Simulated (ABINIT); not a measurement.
# How slowly RPA converges: KMgH3 (Pm-3m), part 2 of 2

Aim: the RPA correlation energy of KMgH3 (Pm-3m) as bands and response cutoff rise.

ABINIT 10.8.3.22 (patched build); LDA and many-body steps on it, plane waves.

So far. Step 2 (Empty states on the mesh, 2×2×2 mesh, 225 bands): On this mesh the gap is 2.048 eV. Step 3 (RPA energy: 2×2×2 mesh, 42 bands, screening to 43.5 eV): Local fields lower ε∞ by 11 %. On a Γ-centred mesh this coarse the value itself is usually too large, while a short band sum pulls it down.

## 5. RPA energy: 2×2×2 mesh, 137 bands, screening to 108.8 eV

Level of this step: RPA screening on LDA, plane waves, norm-conserving pseudopotentials (ABINIT).

Input file run.abi:

```
acell 3*1.0 Angstrom
rprim 
  4.025000000000 0.000000000000 0.000000000000
  0.000000000000 4.025000000000 0.000000000000
  0.000000000000 0.000000000000 4.025000000000
ntypat 3
znucl 19 12 1
natom 5
typat 1 2 3 3 3
xred 
  0.000000000000 0.000000000000 0.000000000000
  0.500000000000 0.500000000000 0.500000000000
  0.000000000000 0.500000000000 0.500000000000
  0.500000000000 0.000000000000 0.500000000000
  0.500000000000 0.500000000000 0.000000000000
pp_dirpath "pseudos"
pseudos "K.upf, Mg.upf, H.upf"
ecut 38
ngkpt 2 2 2
nshiftk 1
shiftk 0 0 0
kptopt 1
chksymbreak 0
istwfk *1
occopt 1
irdwfk 1
optdriver 3
nband 137
ecuteps 4
inclvkb 2
awtr 1
symchi 1
gwcalctyp 1
nfreqre 0
nfreqim 8
gwrpacorr 1
indata_prefix "in"
outdata_prefix "out"
tmpdata_prefix "tmp"
```

On the command line:

```
> abinit run.abi > log
```

Numbers of over 12 decimals in the logs are rounded to 6 here.

The log of the run:

```text
.Version 10.8.3.22 of ABINIT. v10.8.2 released Aug 2026.

 Symmetries : space group Pm -3 m (#221); Bravais cP (primitive cubic)
[... echo of the input left out ...]
== DATASET  1 ==================================================================
-   mpi_nproc: 1, omp_nthreads: -1 (-1 if OMP is not activated)

--- !DatasetInfo
iteration_state: {dtset: 1, }
dimensions: {natom: 5, nkpt: 4, mband: 137, nsppol: 1, nspinor: 1, nspden: 1, mpw: 4950, }
cutoff_energies: {ecut:  38.0, pawecutdg:  -1.0, }
[...]
[... chi0 elements left out ...]
  [... further frequencies ...]

 For q-point:  0.000010 0.000020 0.000030
  dielectric constant =   4.4034
  dielectric constant without local fields =   4.9247

  Average fulfillment of the sum rule on Im[epsilon] for q-point    1 :     66.99  [%]
[... wings left out ...]
  q-point number  2        q = ( 0.500000, 0.000000, 0.000000) [r.l.u.]
--------------------------------------------------------------------------------
[... chi0 elements left out ...]
  [... further frequencies ...]

  Average fulfillment of the sum rule on Im[epsilon] for q-point    2 :     70.57  [%]

 [... 2 further q-points ...]
```

The job ended after 25 s (1 MPI rank of Arm Neoverse V1, shared host; peak memory 0.3 GiB).

This step gave:

```
ε∞ with local fields, on this mesh, along the program's q direction : 4.403
the same without local fields                                       : 4.925
plasma frequency                                                    : 21.57 eV
plane waves in the screening matrix                                 : 171
RPA correlation energy                                              : -14.50 eV
```

## 6. RPA energy: 2×2×2 mesh, 205 bands, screening to 144.2 eV

Changes to run.abi since step 5:

```diff
@@ -27,4 +27,4 @@
 optdriver 3
-nband 137
-ecuteps 4
+nband 205
+ecuteps 5.3
 inclvkb 2
```

On the command line:

```
> abinit run.abi > log
```

The log of the run:

```text
.Version 10.8.3.22 of ABINIT. v10.8.2 released Aug 2026.

 Symmetries : space group Pm -3 m (#221); Bravais cP (primitive cubic)
[... echo of the input left out ...]
== DATASET  1 ==================================================================
-   mpi_nproc: 1, omp_nthreads: -1 (-1 if OMP is not activated)

--- !DatasetInfo
iteration_state: {dtset: 1, }
dimensions: {natom: 5, nkpt: 4, mband: 205, nsppol: 1, nspinor: 1, nspden: 1, mpw: 4950, }
cutoff_energies: {ecut:  38.0, pawecutdg:  -1.0, }
[...]
[... chi0 elements left out ...]
  [... further frequencies ...]

 For q-point:  0.000010 0.000020 0.000030
  dielectric constant =   4.4051
  dielectric constant without local fields =   4.9264

  Average fulfillment of the sum rule on Im[epsilon] for q-point    1 :     74.78  [%]
[... wings left out ...]
  q-point number  2        q = ( 0.500000, 0.000000, 0.000000) [r.l.u.]
--------------------------------------------------------------------------------
[... chi0 elements left out ...]
  [... further frequencies ...]

  Average fulfillment of the sum rule on Im[epsilon] for q-point    2 :     77.67  [%]

 [... 2 further q-points ...]
```

Wall time 54 s (1 MPI rank); peak memory 0.5 GiB.

Numbers from this step:

```yaml
eps_infinity_with_local_fields_on_this_mesh_along_the_program_s_q_direction: 4.405
the_same_without_local_fields: 4.926
plasma_frequency: 21.57 eV
plane_waves_in_the_screening_matrix: 251
rpa_correlation_energy: -16.88 eV
```

## 7. RPA energy: 2×2×2 mesh, 79 bands, screening to 136.1 eV, 2 frequencies

Changes to run.abi since step 6:

```diff
@@ -27,4 +27,4 @@
 optdriver 3
-nband 205
-ecuteps 5.3
+nband 79
+ecuteps 5
 inclvkb 2
@@ -34,3 +34,3 @@
 nfreqre 0
-nfreqim 8
+nfreqim 2
 gwrpacorr 1
```

On the command line:

```
> abinit run.abi > log
```

The log of the run:

```text
.Version 10.8.3.22 of ABINIT. v10.8.2 released Aug 2026.

 Symmetries : space group Pm -3 m (#221); Bravais cP (primitive cubic)
[... echo of the input left out ...]
== DATASET  1 ==================================================================
-   mpi_nproc: 1, omp_nthreads: -1 (-1 if OMP is not activated)

--- !DatasetInfo
iteration_state: {dtset: 1, }
dimensions: {natom: 5, nkpt: 4, mband: 79, nsppol: 1, nspinor: 1, nspden: 1, mpw: 4950, }
cutoff_energies: {ecut:  38.0, pawecutdg:  -1.0, }
[...]
[... chi0 elements left out ...]
  [... further frequencies ...]

 For q-point:  0.000010 0.000020 0.000030
  dielectric constant =   4.3941
  dielectric constant without local fields =   4.9209

  Average fulfillment of the sum rule on Im[epsilon] for q-point    1 :     54.33  [%]
[... wings left out ...]
  q-point number  2        q = ( 0.500000, 0.000000, 0.000000) [r.l.u.]
--------------------------------------------------------------------------------
[... chi0 elements left out ...]
  [... further frequencies ...]

  Average fulfillment of the sum rule on Im[epsilon] for q-point    2 :     59.62  [%]

 [... 2 further q-points ...]
```

The job ended after 15 s (1 MPI rank; peak memory 0.25 GiB).

This step gave:

```
ε∞ with local fields, on this mesh, along the program's q direction : 4.394
the same without local fields                                       : 4.921
plasma frequency                                                    : 21.57 eV
plane waves in the screening matrix                                 : 251
RPA correlation energy                                              : -13.61 eV
```

## 8. The rungs together

Times are wall times on 1 MPI rank of Arm Neoverse V1, shared host, good to a factor of about two.

| bands | cutoff (eV) | plane waves | frequencies | E_c (eV/atom) | time |
| --- | --- | --- | --- | --- | --- |
| 42 | 43.5 | 33 | 8 | -1.286 | 6 s |
| 79 | 70.7 | 81 | 8 | -2.145 | 11 s |
| 137 | 108.8 | 171 | 8 | -2.900 | 25 s |
| 205 | 144.2 | 251 | 8 | -3.376 | 54 s |
| 79 | 136.1 | 251 | 2 | -2.723 | 15 s |

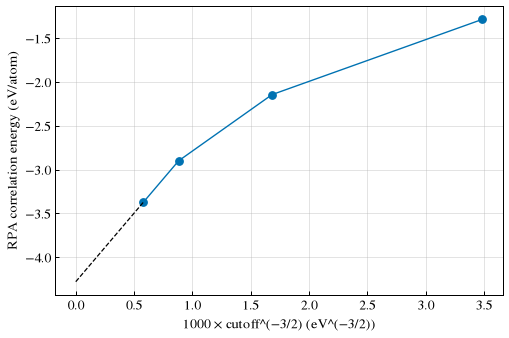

Correlation energy against the cutoff to the power −3/2; dashed, the line to the limit.

## 9. Summary of results

| Item | Value |
| --- | --- |
| 2×2×2 mesh, 42 bands, screening to 43.5 eV | -1.286 eV/atom |
| 2×2×2 mesh, 79 bands, screening to 70.7 eV | -2.145 eV/atom |
| 2×2×2 mesh, 137 bands, screening to 108.8 eV | -2.900 eV/atom |
| 2×2×2 mesh, 205 bands, screening to 144.2 eV | -3.376 eV/atom |
| limit by the two highest rungs | -4.28 eV/atom |

**Reading.** Rows off the diagonal of bands and cutoff are checks and stay out of the ladder. The energy is still falling: −0.475 eV/atom over the last rung. A line in cutoff^(−3/2) puts the limit near -4.28 eV/atom, 27 % beyond the top rung; the pair below gives -3.73, so the estimate is rough. The value holds the valence electrons of these pseudopotentials alone, on one mesh; differences between structures converge far faster than the total.

[Paths, hosts, dates, memory and timing lines, banners, echoed tables and standing remarks are left out of the program output.]

[Logs are printed without paths, hosts, clocks, repeated set-up lines and the standing remarks that a program may print on its own settings, such as how far it seeks lower states.]

[Runs of the session that timed out or met a known fault of the program may be left out.]

[Hosts, paths, dates, database ids (printed as entryN), source tags and the programs' standing remarks are cut or masked in the printed files.]

[G0W0 gaps are taken among the corrected bands and points alone; a level outside them can change the order at an edge.]

[Where the unnamed code stands beside ABINIT at settings called matched, ABINIT's density can come from a denser mesh and the files from another edition; pairs whose starting gaps differed by over 0.03 eV were left out, so agreement reads better than it is.]
